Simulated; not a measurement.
## Ru (P6_3/mmc, 2 atoms in the cell): vibrational entropy S against temperature, fitted and tested on a withheld row

System: Ru (P6_3/mmc, 2 atoms in the cell), 2 Ru in the cell. Cell as run: a = 2.691, b = 2.691, c = 4.248 Å, angles 90.0, 90.0, 120.0°, 2 atoms. From the study “Lattice dynamics of Ru (P6_3/mmc, 2 atoms in the cell)”.

Method: DFT PBEsol, scalar-relativistic, plane waves, PAW; PAW set soft_1. Settings shared by all rows: cutoff 420 eV, 21×21×12 k-mesh, 3×3×4 q-mesh, Methfessel-Paxton occupations, smearing width 0.2 eV, PAW set soft 1. The q mesh stands for a supercell only 8.1 Å across, so branches between the solved wavevectors are rough. These are harmonic frequencies at zero temperature: anharmonic shifts, linewidths and thermal expansion are left out.

Harmonic thermodynamic functions per atom, from the density of states. Interpolated from a 3×3×4 q mesh, rough between the solved points.

The table, with one value held back:

```
temperature (K)  vibrational entropy S (J/mol-atom/K)
              0                                  0.00
             50                                  0.96
            100                                  6.31
            200                                 18.30
            300                                 27.22
            400                                     ?
            500                                 39.31
            600                                 43.75
            700                                 47.52
            800                                 50.81
            900                                 53.72
           1000                                 56.32
```

What vibrational entropy S should the row at temperature = 400 K hold? Fit a suitable law to the other rows.

**Law.** At high temperature the harmonic entropy is S = 3R [ln(T/θ₀) + 1] + b/T², with kθ₀ the geometric mean of ħω, so S − 3R ln T is a straight line in 1/T² (3R = 24.943 J/(mol K), T in K). Only rows from 300 K up are used. In symbols, S − 3R ln T = c0 + c1 (10⁴/T²), with vibrational entropy S in J/mol-atom/K.

**Fit.** Least squares on 7 rows: the means are 0.0338953 for 10⁴/T² and -115.76 for S − 3R ln T; the sums about the means are Sxx = 0.00758787 and Sxy = 0.0696269. So c1 = Sxy/Sxx = 9.1761 and c0 = -115.76 − c1 × 0.0338953 = -116.071.

```
temperature (K)    10⁴/T²  S − 3R ln T  computed     fit  computed − fit
            300   0.11111    -115.0517     27.22  27.220           0.000
            500      0.04    -115.7035     39.31  39.309           0.001
            600  0.027778    -115.8112     43.75  43.745           0.005
            700  0.020408    -115.8862     47.52  47.522          -0.002
            800  0.015625    -115.9269     50.81  50.809           0.001
            900  0.012346    -115.9549     53.72  53.717           0.003
           1000      0.01    -115.9829     56.32  56.324          -0.004
```

The intercept is 3R (1 − ln θ₀), so θ₀ = exp(1 − c0/3R) = 285 K, or 198 cm⁻¹.

**Prediction.** At temperature = 400 K, 10⁴/T² = 0.0625, the fit gives S − 3R ln T = -115.4975, so the law predicts 33.950 J/mol-atom/K. The computed value is 33.95 J/mol-atom/K, within one unit of its last digit of the prediction. The row lies between fitted rows, so this is an interpolation.

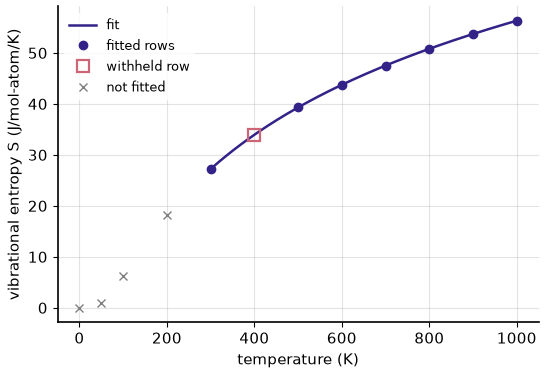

The rows, the fitted law and the withheld row.

Measured cost: 6.8 min on 4 threads of Arm Neoverse V2, shared host (DFPT phonons, PBEsol, Ru, 2 atoms, k-mesh 21×21×12, cutoff 420 eV, q-mesh 3×3×4).

[Logs are printed without paths, hosts, clocks, repeated set-up lines and the standing remarks that a program may print on its own settings, such as how far it seeks lower states.]

[Hosts, paths, dates, database ids (printed as entryN), source tags and the programs' standing remarks are cut or masked in the printed files.]
